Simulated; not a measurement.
# Relaxation around Al on the Ca site in CaF₂

Al on the Ca site in CaF₂, a crystal with space group Fm3̄m: charge state +1, in a supercell of 81 atoms. The atoms were relaxed with PBEsol.

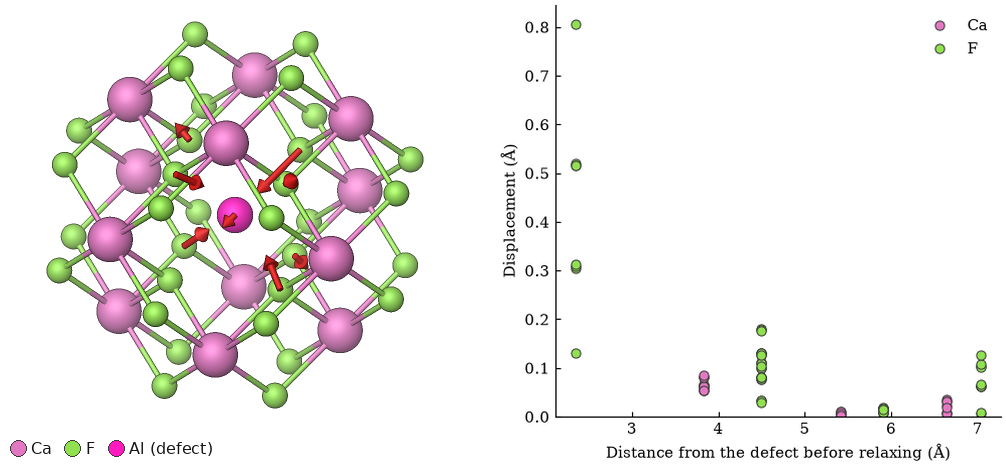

Left: the surroundings of the defect before relaxing, with arrows 2 times as long as the displacements. Right: how far each other atom moves.

The nearest neighbours of the Al atom are eight F. Some of them move toward it and others away: F from 2.35 Å to 1.78–2.74 Å. Al itself leaves the site's centre by 0.24 Å. The largest displacement of another atom is 0.81 Å; beyond 5.7 Å, half the shortest distance between a defect and its periodic image, no atom moves by more than 0.13 Å.

Cost of the run (relaxation of atoms, PBEsol, Ca26AlF54, 81 atoms, charge +1, k-mesh 1×1×1, cutoff 420 eV): 4.1 min of wall time on 4 threads of Arm Neoverse V1, shared host.
